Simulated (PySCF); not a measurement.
# PH₃: NMR shifts at several levels of theory

Aim: compute the NMR shifts of PH₃ (`P`) at several levels, and see how far they spread and what each costs.

Programs: PySCF 2.14.0, with density-fitted response routines of our own. Each step states its level of theory. These are calculated values for one molecule in the gas phase, unless marked as measured. Atoms count from 0, in the outputs and in this text.

**The experiment to reproduce.**

G. L. Stoychev, PhD thesis, Univ. Bonn 2021 (Stoychev, Auer, Izsak, Neese, JCTC 2018, 14, 619) reports, for the gas: ¹H shielding of H1, H2, H3 29.24 ppm; ³¹P shielding of P0 594.5 ppm.

The results are compared with them further down.

### 1 The molecule as given

4 atoms, charge 0, multiplicity 1; geometry from: GFN2-xTB. The atoms were then displaced at random by about 0.03 Å, so the start is not that level's minimum.

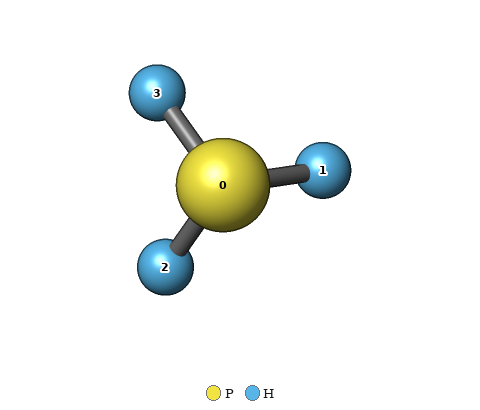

The starting geometry (phosphorus yellow, hydrogen blue), atoms numbered.

### 2 Relaxing the molecule at PBE0-D3(BJ)/def2-SVP

The job: settings as JSON, then the geometry in Å.

```
{"job": {"xc": "PBE0", "basis": "def2-SVP", "d3": "d3bj", "grid": 1, "shake": 0.03, "kind": "geom"}, "charge": 0, "multiplicity": 1}
P      0.055920    -0.072270     0.577490
H     -0.470050     1.048500    -0.220250
H      1.093530    -0.134580    -0.210480
H     -0.575640    -0.922540    -0.222950
```

The run is started by

```sh
OMP_NUM_THREADS=1 python probes_run.py task.json out
```

One launch serves the whole session: the jobs run in the order shown.

The log of the run:

```text
step   0  E = -342.88337523  max force = 0.059870
step   1  E = -342.89726285  max force = 0.001589
step   2  E = -342.89729330  max force = 0.000234
step   3  E = -342.89729362  max force = 0.000049
optimisation converged
```

It took 0.99 s on 1 thread of Arm Neoverse V2, shared host; peak memory 0.22 GiB.

Step by step:

| step | energy from step 0 (eV) | largest force component (eV/Å) |
| --- | --- | --- |
| 0 | 0.0000 | 3.0786 |
| 1 | -0.3779 | 0.0817 |
| 2 | -0.3787 | 0.0120 |
| 3 | -0.3787 | 0.0025 |

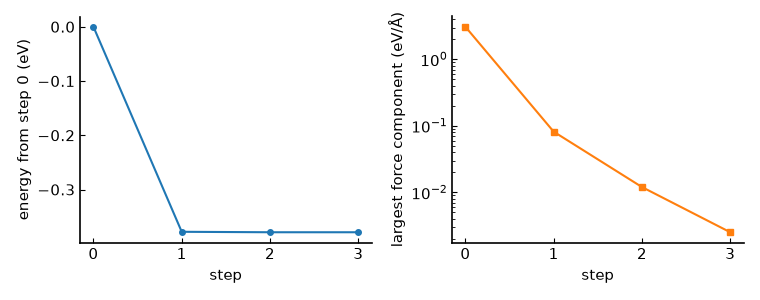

Energy and force, step by step.

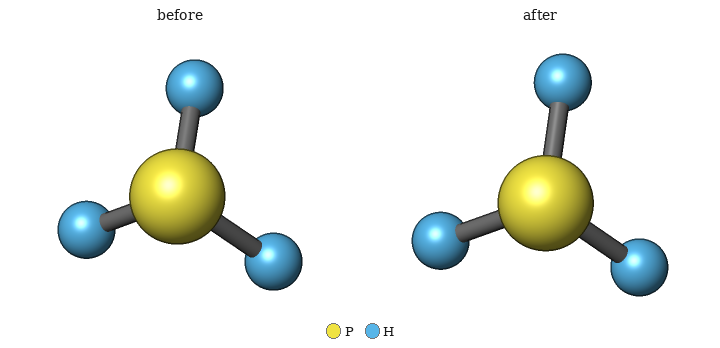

Before and after, at one scale.

Close pairs (by a distance rule), those that changed most:

| bond | before (Å) | after (Å) | change (Å) |
| --- | --- | --- | --- |
| P0–H2 | 1.304 | 1.429 | +0.125 |
| P0–H3 | 1.328 | 1.429 | +0.101 |
| P0–H1 | 1.473 | 1.429 | -0.044 |

The end geometry stands in the next job.

| at the end point | value |
| --- | --- |
| point group (found at 0.08 Å tolerance) | C3v |
| rotational constants (GHz, main isotopes) | 131.4, 131.4, 116.8 |
| dipole moment (D) | 0.91 |

### 3 Shielding tensors: HF/pcSseg-2

The job: settings as JSON, then the geometry in Å.

```
{"job": {"kind": "nmr", "xc": "HF", "basis": "pcSseg-2", "pop": false}, "charge": 0, "multiplicity": 1}
P      0.028278    -0.029998     0.566707
H     -0.480656     1.067216    -0.194062
H      1.217165    -0.121078    -0.220784
H     -0.661027    -0.997030    -0.228051
```

With the program's defaults for keys left out, this is: GIAO HF/pcSseg-2 NMR shielding, non-relativistic, gas phase.

The log of the run:

```text
final grid: 28048 points
cycle   1  E = -342.4713871199  dE = -2.880e-01  |g| = 1.708e-01  |ddm| = 1.170e+00
cycle   2  E = -342.4853028658  dE = -1.392e-02  |g| = 5.408e-02  |ddm| = 1.723e-01
cycle   3  E = -342.4868274657  dE = -1.525e-03  |g| = 1.797e-02  |ddm| = 6.767e-02
cycle   4  E = -342.4870713163  dE = -2.439e-04  |g| = 3.129e-03  |ddm| = 3.250e-02
cycle   5  E = -342.4870791195  dE = -7.803e-06  |g| = 5.851e-04  |ddm| = 6.249e-03
cycle   6  E = -342.4870793273  dE = -2.078e-07  |g| = 1.447e-04  |ddm| = 1.054e-03
cycle   7  E = -342.4870793401  dE = -1.284e-08  |g| = 2.518e-05  |ddm| = 2.766e-04
cycle   8  E = -342.4870793407  dE = -5.278e-10  |g| = 4.856e-06  |ddm| = 6.257e-05
converged SCF energy = -342.4870793407

GIAO shielding tensors (ppm)
atom      isotropic    diamagn.    paramagn.     s11        s22        s33       span
  0 P      580.908     962.880    -381.972    556.366    593.164    593.193     36.827
  1 H       29.433      30.006      -0.573     25.503     26.410     36.385     10.882
  2 H       29.432      29.977      -0.545     25.502     26.409     36.383     10.881
  3 H       29.431      29.989      -0.558     25.502     26.410     36.382     10.880
```

Run time: 0.39 s. Hardware: 1 thread of Arm Neoverse V2, shared host; peak memory 0.29 GiB.

The references, computed at this level on geometries of the same kind, shield at (ppm): ¹H TMS 31.68, ³¹P H3PO4 344.0. Their shielding less the atom's gives the shift. The references are single molecules in the gas phase, so shifts against H2O, NH3, PH3, H3PO4 or CFCl3 are not on the usual liquid scales and can be off by tens of ppm. Atoms listed in one row are averaged.

| atoms | environment | σ (ppm) | δ (ppm) | measured |
| --- | --- | --- | --- | --- |
| H1, H2, H3 | hydrogen on a phosphorus | 29.43 | 2.25 | 29.24 (σ) |
| P0 | phosphorus bonded to 3 H | 580.9 | -237.0 | 594.5 (σ) |

Measured data from: gas; G. L. Stoychev, PhD thesis, Univ. Bonn 2021 (Stoychev, Auer, Izsak, Neese, JCTC 2018, 14, 619). (σ) marks an absolute shielding.

### 4 Nuclear shieldings: LDA/pcSseg-2

The job: settings as JSON, then the geometry in Å.

```
{"job": {"kind": "nmr", "xc": "LDA", "basis": "pcSseg-2", "pop": false}, "charge": 0, "multiplicity": 1}
P      0.028278    -0.029998     0.566707
H     -0.480656     1.067216    -0.194062
H      1.217165    -0.121078    -0.220784
H     -0.661027    -0.997030    -0.228051
```

Level: GIAO LDA/pcSseg-2 NMR shielding, non-relativistic, gas phase.

The log of the run:

```text
coarse grid: 3488 points
cycle   1  E = -341.8572335715  dE = -1.620e-01  |g| = 1.697e-01  |ddm| = 1.187e+00
cycle   2  E = -341.8568429189  dE =  3.907e-04  |g| = 1.482e-01  |ddm| = 3.618e-01
cycle   3  E = -341.8642990806  dE = -7.456e-03  |g| = 5.413e-02  |ddm| = 2.167e-01
cycle   4  E = -341.8647653414  dE = -4.663e-04  |g| = 3.872e-03  |ddm| = 3.824e-02
cycle   5  E = -341.8647691807  dE = -3.839e-06  |g| = 1.271e-03  |ddm| = 4.273e-03
final grid: 28048 points
cycle   6  E = -341.8647079400  dE = -4.889e-06  |g| = 1.902e-03  |ddm| = 9.241e-03
cycle   7  E = -341.8647078954  dE =  4.461e-08  |g| = 1.743e-03  |ddm| = 2.559e-03
cycle   8  E = -341.8647087354  dE = -8.400e-07  |g| = 2.507e-04  |ddm| = 1.566e-03
cycle   9  E = -341.8647087565  dE = -2.109e-08  |g| = 5.627e-05  |ddm| = 3.028e-04
cycle  10  E = -341.8647087571  dE = -5.979e-10  |g| = 2.508e-06  |ddm| = 3.948e-05
converged SCF energy = -341.8647087571

GIAO shielding tensors (ppm)
atom      isotropic    diamagn.    paramagn.     s11        s22        s33       span
  0 P      573.588     966.350    -392.762    521.904    599.420    599.441     77.537
  1 H       28.819      28.700       0.120     24.733     25.650     36.074     11.341
  2 H       28.818      28.680       0.138     24.732     25.649     36.072     11.340
  3 H       28.818      28.688       0.130     24.732     25.649     36.071     11.339
```

Run time: 1.1 s. Hardware: 1 thread of Arm Neoverse V2, shared host; peak memory 0.29 GiB.

In short: δ P0 -314.5, H1 1.95 ppm (means over like atoms).

### 5 Shielding tensors: PBE/pcSseg-2

The job: settings as JSON, then the geometry in Å.

```
{"job": {"kind": "nmr", "xc": "PBE", "basis": "pcSseg-2", "pop": false}, "charge": 0, "multiplicity": 1}
P      0.028278    -0.029998     0.566707
H     -0.480656     1.067216    -0.194062
H      1.217165    -0.121078    -0.220784
H     -0.661027    -0.997030    -0.228051
```

Method: GIAO PBE/pcSseg-2 NMR shielding, non-relativistic, gas phase.

The log of the run:

```text
coarse grid: 3488 points
cycle   1  E = -342.9813982192  dE = -1.609e-01  |g| = 1.413e-01  |ddm| = 1.207e+00
cycle   2  E = -342.9824471697  dE = -1.049e-03  |g| = 1.081e-01  |ddm| = 2.950e-01
cycle   3  E = -342.9863999523  dE = -3.953e-03  |g| = 4.370e-02  |ddm| = 1.676e-01
cycle   4  E = -342.9867436678  dE = -3.437e-04  |g| = 3.972e-03  |ddm| = 3.475e-02
cycle   5  E = -342.9867481023  dE = -4.435e-06  |g| = 1.136e-03  |ddm| = 4.569e-03
final grid: 28048 points
cycle   6  E = -342.9920059168  dE = -1.748e-05  |g| = 2.274e-03  |ddm| = 1.641e-02
cycle   7  E = -342.9920060786  dE = -1.618e-07  |g| = 2.238e-03  |ddm| = 4.505e-03
cycle   8  E = -342.9920073104  dE = -1.232e-06  |g| = 2.352e-04  |ddm| = 2.196e-03
cycle   9  E = -342.9920073224  dE = -1.196e-08  |g| = 1.033e-04  |ddm| = 2.866e-04
cycle  10  E = -342.9920073257  dE = -3.351e-09  |g| = 6.365e-06  |ddm| = 9.978e-05
cycle  11  E = -342.9920073257  dE = -1.120e-11  |g| = 6.036e-07  |ddm| = 9.043e-06
converged SCF energy = -342.9920073257

GIAO shielding tensors (ppm)
atom      isotropic    diamagn.    paramagn.     s11        s22        s33       span
  0 P      568.806     965.910    -397.105    523.717    591.339    591.360     67.643
  1 H       29.223      29.347      -0.124     25.263     26.248     36.159     10.896
  2 H       29.222      29.321      -0.099     25.262     26.248     36.157     10.895
  3 H       29.222      29.332      -0.110     25.262     26.248     36.156     10.894
```

Wall time 1.4 s (1 thread of Arm Neoverse V2, shared host); peak memory 0.29 GiB.

This run: δ P0 -287.0, H1 1.96 ppm (means over like atoms).

### 6 Nuclear shieldings: BLYP/pcSseg-2

The job: settings as JSON, then the geometry in Å.

```
{"job": {"kind": "nmr", "xc": "BLYP", "basis": "pcSseg-2", "pop": false}, "charge": 0, "multiplicity": 1}
P      0.028278    -0.029998     0.566707
H     -0.480656     1.067216    -0.194062
H      1.217165    -0.121078    -0.220784
H     -0.661027    -0.997030    -0.228051
```

Method: GIAO BLYP/pcSseg-2 NMR shielding, non-relativistic, gas phase.

The log of the run:

```text
coarse grid: 3488 points
cycle   1  E = -343.1438387118  dE = -1.625e-01  |g| = 1.374e-01  |ddm| = 1.198e+00
cycle   2  E = -343.1448229725  dE = -9.843e-04  |g| = 1.092e-01  |ddm| = 3.071e-01
cycle   3  E = -343.1488724658  dE = -4.049e-03  |g| = 4.208e-02  |ddm| = 1.689e-01
cycle   4  E = -343.1491758848  dE = -3.034e-04  |g| = 4.476e-03  |ddm| = 3.387e-02
cycle   5  E = -343.1491813920  dE = -5.507e-06  |g| = 1.490e-03  |ddm| = 5.447e-03
final grid: 28048 points
cycle   6  E = -343.1533601265  dE = -7.919e-06  |g| = 2.559e-03  |ddm| = 9.992e-03
cycle   7  E = -343.1533594707  dE =  6.558e-07  |g| = 2.828e-03  |ddm| = 4.515e-03
cycle   8  E = -343.1533617565  dE = -2.286e-06  |g| = 2.719e-04  |ddm| = 2.791e-03
cycle   9  E = -343.1533617785  dE = -2.203e-08  |g| = 5.632e-05  |ddm| = 3.281e-04
cycle  10  E = -343.1533617793  dE = -7.908e-10  |g| = 6.884e-06  |ddm| = 4.253e-05
converged SCF energy = -343.1533617793

GIAO shielding tensors (ppm)
atom      isotropic    diamagn.    paramagn.     s11        s22        s33       span
  0 P      546.826     965.591    -418.765    505.296    567.580    567.602     62.306
  1 H       29.423      29.517      -0.094     25.596     26.590     36.082     10.487
  2 H       29.421      29.494      -0.073     25.595     26.589     36.081     10.486
  3 H       29.421      29.503      -0.082     25.595     26.589     36.079     10.485
```

It took 1.3 s on 1 thread of Arm Neoverse V2, shared host; peak memory 0.29 GiB.

Key values: δ P0 -275.6, H1 1.95 ppm (means over like atoms).

### 7 Nuclear shieldings: BP86/pcSseg-2

The job: settings as JSON, then the geometry in Å.

```
{"job": {"kind": "nmr", "xc": "BP86", "basis": "pcSseg-2", "pop": false}, "charge": 0, "multiplicity": 1}
P      0.028278    -0.029998     0.566707
H     -0.480656     1.067216    -0.194062
H      1.217165    -0.121078    -0.220784
H     -0.661027    -0.997030    -0.228051
```

Method: GIAO BP86/pcSseg-2 NMR shielding, non-relativistic, gas phase.

The log of the run:

```text
coarse grid: 3488 points
cycle   1  E = -343.1886674154  dE = -1.610e-01  |g| = 1.382e-01  |ddm| = 1.200e+00
cycle   2  E = -343.1897722006  dE = -1.105e-03  |g| = 1.073e-01  |ddm| = 2.898e-01
cycle   3  E = -343.1935836201  dE = -3.811e-03  |g| = 4.129e-02  |ddm| = 1.603e-01
cycle   4  E = -343.1938811286  dE = -2.975e-04  |g| = 4.093e-03  |ddm| = 3.244e-02
cycle   5  E = -343.1938857936  dE = -4.665e-06  |g| = 1.180e-03  |ddm| = 4.657e-03
final grid: 28048 points
cycle   6  E = -343.1998516575  dE = -1.149e-05  |g| = 1.888e-03  |ddm| = 1.200e-02
cycle   7  E = -343.1998519661  dE = -3.086e-07  |g| = 1.427e-03  |ddm| = 2.906e-03
cycle   8  E = -343.1998525387  dE = -5.726e-07  |g| = 1.504e-04  |ddm| = 1.319e-03
cycle   9  E = -343.1998525408  dE = -2.066e-09  |g| = 3.090e-05  |ddm| = 8.564e-05
cycle  10  E = -343.1998525409  dE = -1.701e-10  |g| = 1.179e-05  |ddm| = 3.781e-05
converged SCF energy = -343.1998525409

GIAO shielding tensors (ppm)
atom      isotropic    diamagn.    paramagn.     s11        s22        s33       span
  0 P      562.272     966.047    -403.775    518.418    584.191    584.208     65.790
  1 H       29.257      29.376      -0.119     25.324     26.324     36.123     10.799
  2 H       29.256      29.350      -0.094     25.323     26.323     36.121     10.798
  3 H       29.255      29.360      -0.105     25.323     26.323     36.120     10.797
```

Wall time 1.3 s (1 thread of Arm Neoverse V2, shared host); peak memory 0.29 GiB.

Key values: δ P0 -282.0, H1 1.98 ppm (means over like atoms).

### 8 Shielding tensors: OPBE/pcSseg-2

The job: settings as JSON, then the geometry in Å.

```
{"job": {"kind": "nmr", "xc": "OPBE", "basis": "pcSseg-2", "pop": false}, "charge": 0, "multiplicity": 1}
P      0.028278    -0.029998     0.566707
H     -0.480656     1.067216    -0.194062
H      1.217165    -0.121078    -0.220784
H     -0.661027    -0.997030    -0.228051
```

With the program's defaults for keys left out, this is: GIAO OPBE/pcSseg-2 NMR shielding, non-relativistic, gas phase.

The log of the run:

```text
coarse grid: 3488 points
cycle   1  E = -343.1172460363  dE = -1.632e-01  |g| = 1.281e-01  |ddm| = 1.251e+00
cycle   2  E = -343.1184935386  dE = -1.248e-03  |g| = 1.114e-01  |ddm| = 2.996e-01
cycle   3  E = -343.1227942500  dE = -4.301e-03  |g| = 2.947e-02  |ddm| = 1.557e-01
cycle   4  E = -343.1229353849  dE = -1.411e-04  |g| = 4.264e-03  |ddm| = 2.091e-02
cycle   5  E = -343.1229402819  dE = -4.897e-06  |g| = 1.248e-03  |ddm| = 4.691e-03
final grid: 28048 points
cycle   6  E = -343.1294507183  dE = -6.758e-05  |g| = 6.655e-03  |ddm| = 3.576e-02
cycle   7  E = -343.1294480609  dE =  2.657e-06  |g| = 7.400e-03  |ddm| = 1.504e-02
cycle   8  E = -343.1294645082  dE = -1.645e-05  |g| = 7.364e-04  |ddm| = 7.985e-03
cycle   9  E = -343.1294645946  dE = -8.635e-08  |g| = 2.169e-04  |ddm| = 5.828e-04
cycle  10  E = -343.1294646085  dE = -1.388e-08  |g| = 2.480e-05  |ddm| = 1.824e-04
cycle  11  E = -343.1294646087  dE = -2.315e-10  |g| = 1.595e-06  |ddm| = 2.979e-05
converged SCF energy = -343.1294646087

GIAO shielding tensors (ppm)
atom      isotropic    diamagn.    paramagn.     s11        s22        s33       span
  0 P      589.555     966.426    -376.871    545.478    611.582    611.603     66.125
  1 H       29.204      29.542      -0.339     25.180     26.211     36.220     11.040
  2 H       29.202      29.507      -0.305     25.179     26.210     36.218     11.040
  3 H       29.202      29.522      -0.320     25.178     26.210     36.217     11.039
```

Wall time 1.4 s (1 thread of Arm Neoverse V2, shared host); peak memory 0.29 GiB.

In short: δ P0 -277.1, H1 2.00 ppm (means over like atoms).

### 9 Nuclear shieldings: KT2/pcSseg-2

The job: settings as JSON, then the geometry in Å.

```
{"job": {"kind": "nmr", "xc": "KT2", "basis": "pcSseg-2", "pop": false}, "charge": 0, "multiplicity": 1}
P      0.028278    -0.029998     0.566707
H     -0.480656     1.067216    -0.194062
H      1.217165    -0.121078    -0.220784
H     -0.661027    -0.997030    -0.228051
```

Level: GIAO KT2/pcSseg-2 NMR shielding, non-relativistic, gas phase.

The log of the run:

```text
coarse grid: 3488 points
cycle   1  E = -345.9546010927  dE = -1.542e-01  |g| = 1.575e-01  |ddm| = 1.176e+00
cycle   2  E = -345.9543184231  dE =  2.827e-04  |g| = 1.687e-01  |ddm| = 3.735e-01
cycle   3  E = -345.9619925260  dE = -7.674e-03  |g| = 1.431e-02  |ddm| = 1.853e-01
cycle   4  E = -345.9620554155  dE = -6.289e-05  |g| = 5.538e-03  |ddm| = 1.700e-02
cycle   5  E = -345.9620652971  dE = -9.882e-06  |g| = 3.636e-04  |ddm| = 5.083e-03
final grid: 28048 points
cycle   6  E = -345.9778448258  dE = -4.881e-05  |g| = 1.011e-02  |ddm| = 1.288e-02
cycle   7  E = -345.9778443343  dE =  4.915e-07  |g| = 6.569e-03  |ddm| = 8.463e-03
cycle   8  E = -345.9778500864  dE = -5.752e-06  |g| = 1.548e-03  |ddm| = 6.413e-03
cycle   9  E = -345.9778509323  dE = -8.459e-07  |g| = 5.139e-05  |ddm| = 1.771e-03
cycle  10  E = -345.9778509330  dE = -7.622e-10  |g| = 2.085e-05  |ddm| = 5.971e-05
converged SCF energy = -345.9778509330

GIAO shielding tensors (ppm)
atom      isotropic    diamagn.    paramagn.     s11        s22        s33       span
  0 P      589.754     968.165    -378.411    547.632    610.806    610.825     63.193
  1 H       29.265      29.423      -0.158     25.296     26.237     36.263     10.967
  2 H       29.264      29.395      -0.131     25.295     26.236     36.261     10.966
  3 H       29.264      29.406      -0.143     25.295     26.236     36.260     10.965
```

It took 1.3 s on 1 thread of Arm Neoverse V2, shared host; peak memory 0.29 GiB.

This run: δ P0 -276.7, H1 1.91 ppm (means over like atoms).

### 10 Nuclear shieldings: KT3/pcSseg-2

The job: settings as JSON, then the geometry in Å.

```
{"job": {"kind": "nmr", "xc": "KT3", "basis": "pcSseg-2", "pop": false}, "charge": 0, "multiplicity": 1}
P      0.028278    -0.029998     0.566707
H     -0.480656     1.067216    -0.194062
H      1.217165    -0.121078    -0.220784
H     -0.661027    -0.997030    -0.228051
```

Method: GIAO KT3/pcSseg-2 NMR shielding, non-relativistic, gas phase.

The log of the run:

```text
coarse grid: 3488 points
cycle   1  E = -345.7178922462  dE = -1.590e-01  |g| = 1.460e-01  |ddm| = 1.203e+00
cycle   2  E = -345.7182158176  dE = -3.236e-04  |g| = 1.534e-01  |ddm| = 3.620e-01
cycle   3  E = -345.7248876294  dE = -6.672e-03  |g| = 1.399e-02  |ddm| = 1.756e-01
cycle   4  E = -345.7249469761  dE = -5.935e-05  |g| = 5.504e-03  |ddm| = 1.641e-02
cycle   5  E = -345.7249567495  dE = -9.773e-06  |g| = 4.691e-04  |ddm| = 5.246e-03
final grid: 28048 points
cycle   6  E = -345.7392285360  dE = -5.269e-05  |g| = 7.725e-03  |ddm| = 1.378e-02
cycle   7  E = -345.7392302651  dE = -1.729e-06  |g| = 2.619e-03  |ddm| = 2.025e-03
cycle   8  E = -345.7392305796  dE = -3.145e-07  |g| = 1.710e-04  |ddm| = 7.705e-04
cycle   9  E = -345.7392305878  dE = -8.144e-09  |g| = 4.460e-05  |ddm| = 1.927e-04
cycle  10  E = -345.7392305882  dE = -4.234e-10  |g| = 1.259e-05  |ddm| = 5.378e-05
converged SCF energy = -345.7392305882

GIAO shielding tensors (ppm)
atom      isotropic    diamagn.    paramagn.     s11        s22        s33       span
  0 P      583.121     967.584    -384.464    544.224    602.562    602.577     58.353
  1 H       29.436      29.758      -0.322     25.541     26.531     36.238     10.697
  2 H       29.435      29.725      -0.290     25.539     26.529     36.236     10.696
  3 H       29.435      29.739      -0.304     25.539     26.530     36.235     10.696
```

Run time: 1.3 s. Hardware: 1 thread of Arm Neoverse V2, shared host; peak memory 0.29 GiB.

Key values: δ P0 -261.6, H1 1.92 ppm (means over like atoms).

### 11 NMR shieldings: B97-D/pcSseg-2

The job: settings as JSON, then the geometry in Å.

```
{"job": {"kind": "nmr", "xc": "B97-D", "basis": "pcSseg-2", "pop": false}, "charge": 0, "multiplicity": 1}
P      0.028278    -0.029998     0.566707
H     -0.480656     1.067216    -0.194062
H      1.217165    -0.121078    -0.220784
H     -0.661027    -0.997030    -0.228051
```

Level: GIAO B97-D/pcSseg-2 NMR shielding, non-relativistic, gas phase.

The log of the run:

```text
coarse grid: 3488 points
cycle   1  E = -343.1585420702  dE = -1.610e-01  |g| = 1.176e-01  |ddm| = 1.203e+00
cycle   2  E = -343.1595089350  dE = -9.669e-04  |g| = 1.157e-01  |ddm| = 3.043e-01
cycle   3  E = -343.1637889143  dE = -4.280e-03  |g| = 2.152e-02  |ddm| = 1.431e-01
cycle   4  E = -343.1638556969  dE = -6.678e-05  |g| = 4.781e-03  |ddm| = 1.564e-02
cycle   5  E = -343.1638623710  dE = -6.674e-06  |g| = 1.210e-03  |ddm| = 5.431e-03
final grid: 28048 points
cycle   6  E = -343.1673960388  dE = -2.590e-05  |g| = 4.377e-03  |ddm| = 1.554e-02
cycle   7  E = -343.1673967478  dE = -7.090e-07  |g| = 1.701e-03  |ddm| = 1.976e-03
cycle   8  E = -343.1673970883  dE = -3.405e-07  |g| = 3.287e-04  |ddm| = 1.023e-03
cycle   9  E = -343.1673971194  dE = -3.109e-08  |g| = 3.469e-05  |ddm| = 2.885e-04
cycle  10  E = -343.1673971196  dE = -2.416e-10  |g| = 2.775e-05  |ddm| = 7.027e-05
converged SCF energy = -343.1673971196

GIAO shielding tensors (ppm)
atom      isotropic    diamagn.    paramagn.     s11        s22        s33       span
  0 P      559.387     966.498    -407.111    519.493    579.322    579.346     59.853
  1 H       29.386      29.594      -0.207     25.535     26.557     36.067     10.532
  2 H       29.385      29.565      -0.180     25.534     26.557     36.065     10.532
  3 H       29.385      29.577      -0.192     25.534     26.557     36.064     10.531
```

It took 1.3 s on 1 thread of Arm Neoverse V2, shared host; peak memory 0.29 GiB.

This run: δ P0 -264.8, H1 2.01 ppm (means over like atoms).

(Part 1 of 2 ends here.)
